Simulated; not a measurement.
**SrCl2 (Fm-3m): V_Sr, q = 0**

Wanted: the geometry of V_Sr at charge 0 in SrCl2 (Fm-3m), and the states that it brings. We take a cell of 54 host atoms with 1 Sr taken out.

Main program and level: unnamed code; plane-wave PAW DFT, PBEsol; relaxation and single points of a defect supercell.

## Step 1: The structure

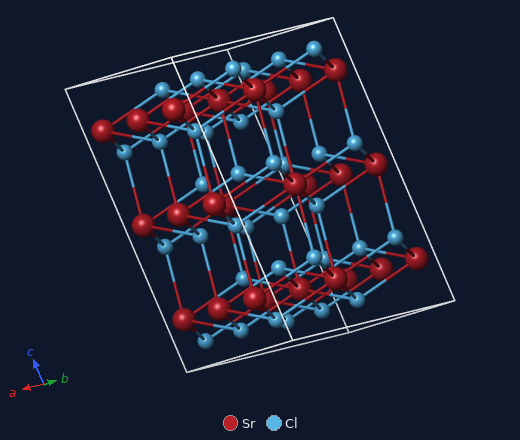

Start, viewed from a free direction; strontium red, chlorine blue. Some periodic images of atoms are drawn too.

The cell holds 53 atoms: 17 Sr and 36 Cl. Its edges and angles: a = 9.769 Å, b = 14.653 Å, c = 14.653 Å, α = 60.0°, β = 60.0°, γ = 60.0°. It derives from SrCl2 (space group Fm-3m). Nearest the centre at fractional (0.500, 0.333, 0.667): Cl8 at 2.99 Å, Cl5 at 2.99 Å, Cl42 at 2.99 Å, Cl32 at 2.99 Å, Cl18 at 2.99 Å, Cl14 at 2.99 Å, Cl36 at 2.99 Å, Cl44 at 2.99 Å.

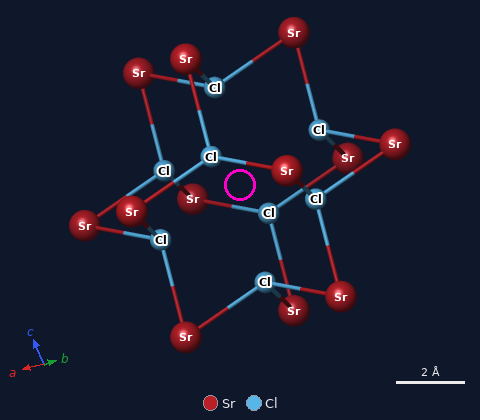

The atoms within 5 Å of the centre. A ring marks the centre wherever it is empty.

Coordinates:

```xyz
53
Lattice="0.0000 6.9077 6.9077 10.3615 0.0000 10.3615 10.3615 10.3615 0.0000" Properties=species:S:1:pos:R:3 pbc="T T T"
Sr    0.0000    0.0000    0.0000
Cl    5.1807    5.1807    5.1807
Cl    1.7269    1.7269    1.7269
Sr    3.4538    3.4538    0.0000
Cl    8.6346    8.6346    5.1807
Cl    5.1807    5.1807    1.7269
Sr    6.9077    6.9077    0.0000
Cl   12.0884   12.0884    5.1807
Cl    8.6346    8.6346    1.7269
Sr    3.4538    0.0000    3.4538
Cl    8.6346    5.1807    8.6346
Cl    5.1807    1.7269    5.1807
Sr    6.9077    3.4538    3.4538
Cl   12.0884    8.6346    8.6346
Cl    8.6346    5.1807    5.1807
Sr   10.3615    6.9077    3.4538
Cl   15.5422   12.0884    8.6346
Cl   12.0884    8.6346    5.1807
Sr    6.9077    0.0000    6.9077
Cl   12.0884    5.1807   12.0884
Cl    8.6346    1.7269    8.6346
Sr   10.3615    3.4538    6.9077
Cl   15.5422    8.6346   12.0884
Cl   12.0884    5.1807    8.6346
Sr   13.8153    6.9077    6.9077
Cl   18.9961   12.0884   12.0884
Cl   15.5422    8.6346    8.6346
Sr    0.0000    3.4538    3.4538
Cl    5.1807    8.6346    8.6346
Cl    1.7269    5.1807    5.1807
Sr    3.4538    6.9077    3.4538
Cl    8.6346   12.0884    8.6346
Cl    5.1807    8.6346    5.1807
Sr    6.9077   10.3615    3.4538
Cl   12.0884   15.5422    8.6346
Cl    8.6346   12.0884    5.1807
Sr    3.4538    3.4538    6.9077
Cl    8.6346    8.6346   12.0884
Cl    5.1807    5.1807    8.6346
Sr    6.9077    6.9077    6.9077
Cl   12.0884   12.0884   12.0884
Cl    8.6346    8.6346    8.6346
Cl   15.5422   15.5422   12.0884
Cl   12.0884   12.0884    8.6346
Sr    6.9077    3.4538   10.3615
Cl   12.0884    8.6346   15.5422
Cl    8.6346    5.1807   12.0884
Sr   10.3615    6.9077   10.3615
Cl   15.5422   12.0884   15.5422
Cl   12.0884    8.6346   12.0884
Sr   13.8153   10.3615   10.3615
Cl   18.9961   15.5422   15.5422
Cl   15.5422   12.0884   12.0884
```

Known beforehand: the electronic dielectric constant, 3.02, and the static one, 7.80, from a response run on this crystal (DFPT, PBEsol) at that run's own cell.

The cell's shortest repeat is 9.8 Å.

The total moment is held at 2 μB.

## Step 2: Relaxing the atoms, PBEsol

Each atom starts 0.05 Å or so off its site in a random direction: a symmetric start keeps its symmetry, and would miss off-centre moves and Jahn–Teller distortions. Forces are taken at one point at (¼, ¼, ¼). The moment is locked at 2 μB to get this spin state; other moments, where tried, are runs of their own.

A first try with fixed occupations did not converge (147 cycles in all, 4.7 min). This run has a Fermi–Dirac width of 0.01 eV.

The input, q0_M2.relax_smeared/input.yaml:

```yaml
crystal:
  lattice:
    - [0.0, 3.45382961, 3.45382961]
    - [3.45382961, 0.0, 3.45382961]
    - [3.45382961, 3.45382961, 0.0]
  atoms:
    - { symbol: Sr, position: [0.0, 0.0, 0.0] }
    - { symbol: Cl, position: [0.75, 0.75, 0.75] }
    - { symbol: Cl, position: [0.25, 0.25, 0.25] }
  supercell: [2, 3, 3]
  defects: [{ vacancy: 42 }]
basis:
  ecutwfc: 420
  xc_grid: 2
hamiltonian:
  xc: pbesol
kpoints:
  mp_grid: { grid: [1, 1, 1], shift: [0.25, 0.25, 0.25] }
magnetization:
  spin_polarized: true
  initial_magnetization: 2
  spin_locking: { lock_magnetization: hard }
scf:
  occupations: { method: fermi_dirac, width: 0.01 }
  max_iter: 100
output:
  forces: true
  charged_corrections: { epsilon: 3.02, static_epsilon: 7.8 }
relax:
  f_tol: 0.02
  max_steps: 80
  random_displacement: { amplitude: 0.05, seed: 9478 }
checkpoint:
  write: "../q0_M2.relax_smeared.run"
  compress: false
  write_wavefunctions: true
  write_every: 100000
```

Launch:

```bash
$ dft run input.yaml --threads 4 --pin off --max-ram 14131MiB --backend cpu --events-out ev --progress --plain --runs-dir out
```

Numbers of over 12 decimals in the logs are rounded to 6 here.

The program printed:

```text
[... repeated set-up lines and file paths are left out, and long positions are rounded to six places ...]
Engine: dft, aarch64-unknown-linux-gnu
Pseudopotentials: kind: paw
Pseudopotential: Sr, paw, valence charge 10, recommended cutoff 420 eV (normal), Sr.paw
Pseudopotential: Cl, paw, valence charge 7, recommended cutoff 420 eV (normal), Cl.paw
Functional definition: PBEsol
  exchange = pbesol_x
  correlation = pbesol_c
Crystal: 53 atoms, lattice volume = 1483.219 Å³
Basis set: ecut = 420 eV, 29085 PW (Γ), exchange–correlation on 144×200×200 points (8 copies of the dense FFT grid, shifted against one another)
Bands: 265, of which v1, the nominal top of the filled ones, is band 211 counted from 1 (210 counted from 0)
Symmetry: 1 space group operations
k-points: 1
Non-local potential: Sr, projectors of the file, l = 0: 3, l = 1: 2, l = 2: 2
Non-local potential: Cl, projectors of the file, l = 0: 2, l = 1: 2, l = 2: 2
PAW form: soft (Blöchl's): semilocal exchange-correlation on the pseudo side does not see the compensation charge
PAW frozen core: Sr, regenerated for the run's functional, and the local potential with it (the file was generated under x = pbe(κ = 0.804, μ = 0.219515), c = pbe(β = 0.066725))
PAW frozen core: Cl, regenerated for the run's functional, and the local potential with it (the file was generated under x = pbe(κ = 0.804, μ = 0.219515), c = pbe(β = 0.066725))
PAW one-centre angular grid: Sr, 110 points (default); XC on 64 Gauss nodes
PAW one-centre angular grid: Cl, 110 points (default); XC on 64 Gauss nodes
Initial density: superposition of atomic densities (chi_scale 0.1, normalization cell, long waves kept (reshape's long-wave potential 0.45 eV rms))
Starting moments: Σ|m| = 2 μB on 53 of 53 sites
Initial wavefunctions: pseudopotential atomic-orbital guess
Functional: x = pbesol(κ = 0.804, μ = 0.123457), c = pbesol(β = 0.046)
SCF iter   1: F=—  HF=-97707.387877 eV  |F-HF|=—  |Δ(HF+E_count)|=         —  Δρ=2.46e-2 (↑2.19e-2 ↓2.46e-2)  dr2=7.06e1  dr2_m=1.72e-1  M=2.000 μB ∫|m|=2.047 μB  β_m=0.30  ethr=3.10e-3  ⟨swp⟩=11.0  Hψ=3364  notcnv=0  defer=8
preconditioner: auto → Resta (q_TF=auto, 2.213 Å⁻¹)  ε∞=4.3  [insulator: Δε(μ)=0.028 eV  Ē_g=9.040 eV  σ=0.010 eV  W_gap=0.60  n_scr=280 (ndim 8)  ℏωp=16.3 eV  f_vac=0.021  D(μ)=32.18/eV (n_scr^D=180)  ε∞_Penn≈4.3]
spin=Collinear: Resta preconditioning applied to the charge; magnetization (m = ρ↑ − ρ↓) channel mixes plain (no charge-response kernel on spin).
SCF iter   2: F=—  HF=-97692.664222 eV  |F-HF|=—  |Δ(HF+E_count)|=    1.47e1  Δρ=1.53e-2 (↑1.32e-2 ↓1.53e-2)  dr2=2.82e1  dr2_m=1.25e-1  M=2.000 μB ∫|m|=2.046 μB  β_m=0.52  ethr=3.10e-3  ⟨swp⟩=3.0  Hψ=866  notcnv=0  defer=90
SCF iter   3: F=—  HF=-97683.501569 eV  |F-HF|=—  |Δ(HF+E_count)|=    9.16e0  Δρ=1.41e-2 (↑4.38e-3 ↓1.41e-2)  dr2=9.50e0  dr2_m=5.33e-1  M=2.000 μB ∫|m|=2.240 μB  β_m=0.47  ethr=3.10e-3  ⟨swp⟩=6.5  Hψ=1537  notcnv=0  defer=87
SCF iter   4: F=—  HF=-97682.181413 eV  |F-HF|=—  |Δ(HF+E_count)|=    1.32e0  Δρ=6.94e-3 (↑3.23e-3 ↓6.94e-3)  dr2=2.73e0  dr2_m=1.22e-1  M=2.000 μB ∫|m|=2.116 μB  β_m=0.64  ethr=2.25e-3  ⟨swp⟩=3.5  Hψ=671  notcnv=0  defer=87
SCF iter   5: F=—  HF=-97682.209814 eV  |F-HF|=—  |Δ(HF+E_count)|=   2.84e-2  Δρ=8.33e-3 (↑2.05e-3 ↓8.33e-3)  dr2=3.26e0  dr2_m=1.95e-1  M=2.000 μB ∫|m|=2.138 μB  β_m=0.54  ethr=6.47e-4  ⟨swp⟩=5.0  Hψ=899  notcnv=0  defer=91
SCF iter   6: F=—  HF=-97682.010276 eV  |F-HF|=—  |Δ(HF+E_count)|=   2.00e-1  Δρ=6.42e-3 (↑1.05e-3 ↓6.42e-3)  dr2=1.57e0  dr2_m=1.26e-1  M=2.000 μB ∫|m|=2.113 μB  β_m=0.47  ethr=6.47e-4  ⟨swp⟩=4.0  Hψ=487  notcnv=0  defer=91
SCF iter   7: F=—  HF=-97681.917939 eV  |F-HF|=—  |Δ(HF+E_count)|=   9.23e-2  Δρ=3.71e-3 (↑8.23e-4 ↓3.71e-3)  dr2=6.43e-1  dr2_m=4.23e-2  M=2.000 μB ∫|m|=2.093 μB  β_m=0.58  ethr=3.73e-4  ⟨swp⟩=1.5  Hψ=526  notcnv=0  defer=91
SCF iter   8: F=—  HF=-97681.944811 eV  |F-HF|=—  |Δ(HF+E_count)|=   2.69e-2  Δρ=3.84e-3 (↑4.50e-4 ↓3.84e-3)  dr2=6.53e-1  dr2_m=4.74e-2  M=2.000 μB ∫|m|=2.093 μB  β_m=0.50  ethr=1.52e-4  ⟨swp⟩=5.0  Hψ=605  notcnv=0  defer=91
SCF iter   9: F=—  HF=-97681.928390 eV  |F-HF|=—  |Δ(HF+E_count)|=   1.64e-2  Δρ=1.92e-3 (↑2.92e-4 ↓1.92e-3)  dr2=1.40e-1  dr2_m=1.19e-2  M=2.000 μB ∫|m|=2.080 μB  β_m=0.51  ethr=1.52e-4  ⟨swp⟩=1.0  Hψ=524  notcnv=0  defer=91
SCF iter  10: F=—  HF=-97681.935082 eV  |F-HF|=—  |Δ(HF+E_count)|=   6.69e-3  Δρ=1.81e-3 (↑2.03e-4 ↓1.81e-3)  dr2=1.18e-1  dr2_m=1.08e-2  M=2.000 μB ∫|m|=2.078 μB  β_m=0.49  ethr=3.33e-5  ⟨swp⟩=5.5  Hψ=495  notcnv=0  defer=91
SCF iter  11: F=—  HF=-97681.937590 eV  |F-HF|=—  |Δ(HF+E_count)|=   2.51e-3  Δρ=5.64e-4 (↑1.28e-4 ↓5.64e-4)  dr2=1.36e-2  dr2_m=9.72e-4  M=2.000 μB ∫|m|=2.075 μB  β_m=0.46  ethr=2.81e-5  ⟨swp⟩=4.0  Hψ=460  notcnv=0  defer=91
SCF iter  12: F=—  HF=-97681.941180 eV  |F-HF|=—  |Δ(HF+E_count)|=   3.59e-3  Δρ=6.12e-4 (↑8.18e-5 ↓6.12e-4)  dr2=1.47e-2  dr2_m=1.22e-3  M=2.000 μB ∫|m|=2.074 μB  β_m=0.35  ethr=3.23e-6  ⟨swp⟩=5.0  Hψ=493  notcnv=0  defer=91
SCF iter  13: F=—  HF=-97681.942081 eV  |F-HF|=—  |Δ(HF+E_count)|=   9.01e-4  Δρ=2.50e-4 (↑5.81e-5 ↓2.50e-4)  dr2=3.26e-3  dr2_m=1.92e-4  M=2.000 μB ∫|m|=2.074 μB  β_m=0.33  ethr=3.23e-6  ⟨swp⟩=3.5  Hψ=457  notcnv=0  defer=91
SCF iter  14: F=—  HF=-97681.943303 eV  |F-HF|=—  |Δ(HF+E_count)|=   1.22e-3  Δρ=1.81e-4 (↑3.92e-5 ↓1.81e-4)  dr2=1.15e-3  dr2_m=1.05e-4  M=2.000 μB ∫|m|=2.074 μB  β_m=0.29  ethr=7.72e-7  ⟨swp⟩=3.5  Hψ=550  notcnv=0  defer=91
SCF iter  15: F=—  HF=-97681.943672 eV  |F-HF|=—  |Δ(HF+E_count)|=   3.69e-4  Δρ=6.60e-5 (↑2.84e-5 ↓6.60e-5)  dr2=1.50e-4  dr2_m=1.24e-5  M=2.000 μB ∫|m|=2.074 μB  β_m=0.41  ethr=2.73e-7  ⟨swp⟩=2.0  Hψ=441  notcnv=0  defer=91
SCF iter  16: F=—  HF=-97681.943872 eV  |F-HF|=—  |Δ(HF+E_count)|=   2.00e-4  Δρ=6.69e-5 (↑1.76e-5 ↓6.69e-5)  dr2=1.72e-4  dr2_m=1.43e-5  M=2.000 μB ∫|m|=2.074 μB  β_m=0.37  ethr=3.57e-8  ⟨swp⟩=2.0  Hψ=659  notcnv=0  defer=91
SCF iter  17: F=—  HF=-97681.943945 eV  |F-HF|=—  |Δ(HF+E_count)|=   7.24e-5  Δρ=4.11e-5 (↑8.46e-6 ↓4.11e-5)  dr2=6.53e-5  dr2_m=5.27e-6  M=2.000 μB ∫|m|=2.074 μB  β_m=0.29  ethr=3.57e-8  ⟨swp⟩=3.0  Hψ=710  notcnv=0  defer=91
SCF iter  18: F=—  HF=-97681.943963 eV  |F-HF|=—  |Δ(HF+E_count)|=   1.83e-5  Δρ=1.54e-5 (↑7.42e-6 ↓1.54e-5)  dr2=7.46e-6  dr2_m=7.26e-7  M=2.000 μB ∫|m|=2.073 μB  β_m=0.29  ethr=2.37e-9  ⟨swp⟩=2.0  Hψ=1543  notcnv=0
SCF iter  19: F=—  HF=-97681.943970 eV  |F-HF|=—  |Δ(HF+E_count)|=   6.53e-6  Δρ=8.61e-6 (↑4.54e-6 ↓8.61e-6)  dr2=2.19e-6  dr2_m=2.37e-7  M=2.000 μB ∫|m|=2.073 μB  β_m=0.33  ethr=1.77e-9  ⟨swp⟩=3.0  Hψ=1173  notcnv=0
[...]
relax step   3: F+E_penalty+E_count = -97682.32348565 eV  Δ(F+E_penalty+E_count) = -3.985e-2 eV  max|allowed force component| = 2.863e-2 eV/Å  Δτ_max = 0.0341 Å  (16 SCF iters, dr2 threshold 6.22e-7 eV, accepted)
SCF iter   1: F=—  HF=-97682.332965 eV  |F-HF|=—  |Δ(HF+E_count)|=         —  Δρ=5.87e-4 (↑4.30e-4 ↓5.87e-4)  dr2=2.40e-2  dr2_m=4.92e-4  M=2.000 μB ∫|m|=2.082 μB  β_m=0.30  ethr=4.75e-5  ⟨swp⟩=7.0  Hψ=1476  notcnv=0  defer=92
SCF iter   2: F=—  HF=-97682.330567 eV  |F-HF|=—  |Δ(HF+E_count)|=   2.40e-3  Δρ=3.77e-4 (↑3.04e-4 ↓3.77e-4)  dr2=1.13e-2  dr2_m=1.53e-4  M=2.000 μB ∫|m|=2.082 μB  β_m=0.56  ethr=5.69e-6  ⟨swp⟩=1.0  Hψ=610  notcnv=0  defer=92
SCF iter   3: F=—  HF=-97682.327638 eV  |F-HF|=—  |Δ(HF+E_count)|=   2.93e-3  Δρ=3.40e-4 (↑1.02e-4 ↓3.40e-4)  dr2=5.34e-3  dr2_m=3.39e-4  M=2.000 μB ∫|m|=2.082 μB  β_m=0.50  ethr=2.68e-6  ⟨swp⟩=2.0  Hψ=834  notcnv=0  defer=92
SCF iter   4: F=—  HF=-97682.327029 eV  |F-HF|=—  |Δ(HF+E_count)|=   6.09e-4  Δρ=9.83e-5 (↑5.65e-5 ↓9.83e-5)  dr2=7.38e-4  dr2_m=2.34e-5  M=2.000 μB ∫|m|=2.082 μB  β_m=0.54  ethr=1.26e-6  ⟨swp⟩=1.5  Hψ=439  notcnv=0  defer=92
SCF iter   5: F=—  HF=-97682.326927 eV  |F-HF|=—  |Δ(HF+E_count)|=   1.02e-4  Δρ=5.64e-5 (↑4.05e-5 ↓5.64e-5)  dr2=2.40e-4  dr2_m=6.02e-6  M=2.000 μB ∫|m|=2.082 μB  β_m=0.75  ethr=1.75e-7  ⟨swp⟩=2.0  Hψ=780  notcnv=0  defer=92
SCF iter   6: F=—  HF=-97682.326931 eV  |F-HF|=—  |Δ(HF+E_count)|=   3.20e-6  Δρ=3.49e-5 (↑1.61e-5 ↓3.49e-5)  dr2=6.79e-5  dr2_m=3.32e-6  M=2.000 μB ∫|m|=2.082 μB  β_m=0.76  ethr=5.69e-8  ⟨swp⟩=2.0  Hψ=757  notcnv=0  defer=92
SCF iter   7: F=—  HF=-97682.327256 eV  |F-HF|=—  |Δ(HF+E_count)|=   3.25e-4  Δρ=1.63e-5 (↑8.04e-6 ↓1.63e-5)  dr2=3.02e-5  dr2_m=6.74e-7  M=2.000 μB ∫|m|=2.082 μB  β_m=0.82  ethr=1.61e-8  ⟨swp⟩=1.5  Hψ=552  notcnv=0  defer=92
SCF iter   8: F=—  HF=-97682.327259 eV  |F-HF|=—  |Δ(HF+E_count)|=   2.88e-6  Δρ=1.30e-5 (↑4.77e-6 ↓1.30e-5)  dr2=1.32e-5  dr2_m=5.03e-7  M=2.000 μB ∫|m|=2.082 μB  β_m=0.84  ethr=7.16e-9  ⟨swp⟩=2.0  Hψ=555  notcnv=0  defer=92
SCF iter   9: F=—  HF=-97682.327260 eV  |F-HF|=—  |Δ(HF+E_count)|=   9.50e-7  Δρ=7.85e-6 (↑2.84e-6 ↓7.85e-6)  dr2=4.59e-6  dr2_m=1.73e-7  M=2.000 μB ∫|m|=2.082 μB  β_m=0.92  ethr=3.14e-9  ⟨swp⟩=2.0  Hψ=629  notcnv=0  defer=92
SCF iter  10: F=—  HF=-97682.327261 eV  |F-HF|=—  |Δ(HF+E_count)|=   1.04e-6  Δρ=1.37e-5 (↑1.90e-6 ↓1.37e-5)  dr2=6.47e-6  dr2_m=6.10e-7  M=2.000 μB ∫|m|=2.082 μB  β_m=0.71  ethr=1.09e-9  ⟨swp⟩=2.0  Hψ=661  notcnv=0  defer=92
SCF iter  11: F=—  HF=-97682.327261 eV  |F-HF|=—  |Δ(HF+E_count)|=   2.56e-8  Δρ=4.09e-6 (↑1.40e-6 ↓4.09e-6)  dr2=8.60e-7  dr2_m=5.53e-8  M=2.000 μB ∫|m|=2.082 μB  β_m=0.85  ethr=1.09e-9  ⟨swp⟩=2.0  Hψ=553  notcnv=0  defer=92
SCF iter  12: F=—  HF=-97682.327261 eV  |F-HF|=—  |Δ(HF+E_count)|=   3.74e-7  Δρ=5.38e-6 (↑8.71e-7 ↓5.38e-6)  dr2=1.07e-6  dr2_m=9.23e-8  M=2.000 μB ∫|m|=2.082 μB  β_m=0.65  ethr=2.04e-10  ⟨swp⟩=2.0  Hψ=660  notcnv=0  defer=92
SCF iter  13: F=-97682.327261 eV  HF=-97682.327261 eV  |F-HF|=2.40e-9  |Δ(HF+E_count)|=   4.43e-8  Δρ=6.13e-7 (↑5.41e-7 ↓6.13e-7)  dr2=9.00e-8  dr2_m=3.55e-10  M=2.000 μB ∫|m|=2.082 μB  ethr=2.37e-11  ⟨swp⟩=2.5  Hψ=1564  notcnv=0
SCF 4 converged in 13 iterations: F = -97682.327261 eV  dr2 = 9.00e-8
relax step   4: F+E_penalty+E_count = -97682.32726113 eV  Δ(F+E_penalty+E_count) = -3.775e-3 eV  max|allowed force component| = 1.547e-2 eV/Å  Δτ_max = 0.0255 Å  (13 SCF iters, accepted)
NSCF: frozen V_eff on 1 k-points
the band table was solved once a step of the walk had ended and its energy, with any forces and stress, was formed, with the checks that follow a solve (2475 applications of the Hamiltonian). They found nothing against the state; [...]
SCF converged after 13 iterations
Stability checked in part: among states of this total moment the steps that led to this state did not find it unstable. No probe was made; neither looks for a lower state of another moment (fixed_total_moment; see scf.lower_state_search)
Magnetization: 2.0000 μB (212.0000 up, 210.0000 down)
Absolute magnetization: 2.0818 μB (∫|ρ↑−ρ↓|, with the PAW one-centre terms)
Spin contamination: 0.0011 ħ² per cell (⟨S²⟩ above its minimum at these occupations)
Per-site moments (μB) at R_I (Å): [(0.0012571, 1.228114), (0.00905506, 1.229723), (0.033194, 1.230437), [... 50 left out ...]
Free energy (F): -97682.327261 eV
Harris-Foulkes:  -97682.327261 eV  (|F-HF|=2.40e-9)
Internal energy: -97682.312277 eV  (E = F + TS)
E sigma→0 (E₀):  -97682.319769 eV
Entropy (-TS):   -0.014984 eV (-0.283 meV/atom)
Fermi energy:    2.946290 (↑ 5.740211, ↓ 2.945600) eV
--- Per-component energies (eV) ---
  E_band       = -2570.083579
  E_kinetic    = 9970.522068
  E_local      = -21064.412838  (includes V_loc(G=0)·N_el)
  E_nonlocal   = 4498.152477
  E_hartree    = 5885.225502
  E_xc         = -6746.386225
  E_vxc        = -7132.402219  (∫ρ·V_xc dr)
  E_paw        = -68062.256308  (= ΣΔE_a)
  E_vpaw       = -612.392531  (= ΣTr[D̂ρ^β])
  E_aug_tail   = 0.003377  (compensation charges beyond the density's cutoff)
  E_ewald      = -22168.267792
  E_core_change = 5.107462  (= ΣΔE_core)
  E_smearing   = -0.014984  (= −TS)
  E_closure    = -0.000000  (closes the sum)
  Σ components = -97682.327261   (vs F -97682.327261, Δ=0.00e0)
--- Forces (eV/Å), atoms counted from 1 ---
  atom   1  Sr    -0.00130160    -0.00528797     0.00263583
  atom   2  Cl     0.00078719     0.00130697     0.00046224
  [... 2 atoms left out ...]
  atom   5  Cl    -0.00347890    -0.00275534     0.00319177
  [... 2 atoms left out ...]
  atom   8  Cl     0.00013492     0.00539546     0.00120641
  [... 5 atoms left out ...]
  atom  14  Cl     0.00447047    -0.00415107    -0.00253866
  [... 3 atoms left out ...]
  atom  18  Cl     0.00303052    -0.00423553     0.00113344
  [... 13 atoms left out ...]
  atom  32  Cl    -0.00288205     0.00407478     0.00020995
  [... 3 atoms left out ...]
  atom  36  Cl     0.00012354     0.00222131     0.00050386
  [... 5 atoms left out ...]
  atom  42  Cl    -0.00367263    -0.00438671     0.00144579
  [... 1 atom left out ...]
  atom  44  Cl     0.00164471     0.00302359     0.00007352
  [... 3 atoms left out ...]
  atom  48  Sr     0.00134942     0.00535243    -0.00707837
  [... 2 atoms left out ...]
  atom  51  Sr    -0.01131400    -0.00463533    -0.00900957
  [... 2 atoms left out ...]
  max |Σ_I F_I| component: 5.29e-5 eV/Å
--- Band table (eV) ---
  k-point 0 ↑: bands = ["-29.7456", "-29.7409", "-29.7173", "-29.7169", [... 257 left out ...] "10.3536", "10.4116", "10.4512", "10.4583"]
  k-point 0 ↓: bands = ["-29.7450", "-29.7403", "-29.7173", "-29.7170", [... 257 left out ...] "10.3604", "10.4210", "10.4626", "10.4647"]
--- Relaxed structure (4 steps of the walk, 4 accepted, 0 SCFs on fresh bases) ---
  F+E_penalty+E_count = -97682.32726113 eV   max|allowed force component| = 1.547e-2 eV/Å
  atoms:
    - { symbol: Sr, position: [0.000227, 0.000517, -0.000441] }
    - { symbol: Cl, position: [0.375113, 0.250084, 0.249916] }
    [... 2 atoms left out ...]
    - { symbol: Cl, position: [0.371944, 0.247475, 0.580296] }
    [... 2 atoms left out ...]
    - { symbol: Cl, position: [0.371588, 0.248560, 0.922909] }
    [... 5 atoms left out ...]
    - { symbol: Cl, position: [0.372415, 0.590485, 0.581147] }
    [... 3 atoms left out ...]
    - { symbol: Cl, position: [0.115633, 0.419256, 0.751965] }
    [... 13 atoms left out ...]
    - { symbol: Cl, position: [0.885028, 0.248287, 0.580550] }
    [... 3 atoms left out ...]
    - { symbol: Cl, position: [0.628500, 0.076870, 0.751676] }
    [... 5 atoms left out ...]
    - { symbol: Cl, position: [0.628873, 0.418720, 0.410057] }
    [... 1 atom left out ...]
    - { symbol: Cl, position: [0.628872, 0.419973, 0.752320] }
    [... 3 atoms left out ...]
    - { symbol: Sr, position: [0.500721, 0.664825, 0.335282] }
    [... 2 atoms left out ...]
    - { symbol: Sr, position: [0.499222, 0.665462, 0.668016] }
    [... 2 atoms left out ...]
```

Run time: 3.7 min. Hardware: 4 threads of Arm Neoverse V2, shared host; peak memory 4.1 GiB; 15 min of CPU time.

[end of part 1 of 2]

[Logs are printed without paths, hosts, clocks, repeated set-up lines and the standing remarks that a program may print on its own settings, such as how far it seeks lower states.]

[Hosts, paths, dates, database ids (printed as entryN), source tags and the programs' standing remarks are cut or masked in the printed files.]

[A defect's name tells the site on which it was built; relaxed atoms can leave that site.]

[For some hosts the program warned that the k-mesh of the response run may be too coarse for force constants and the static dielectric constant; such warnings are not shown here.]
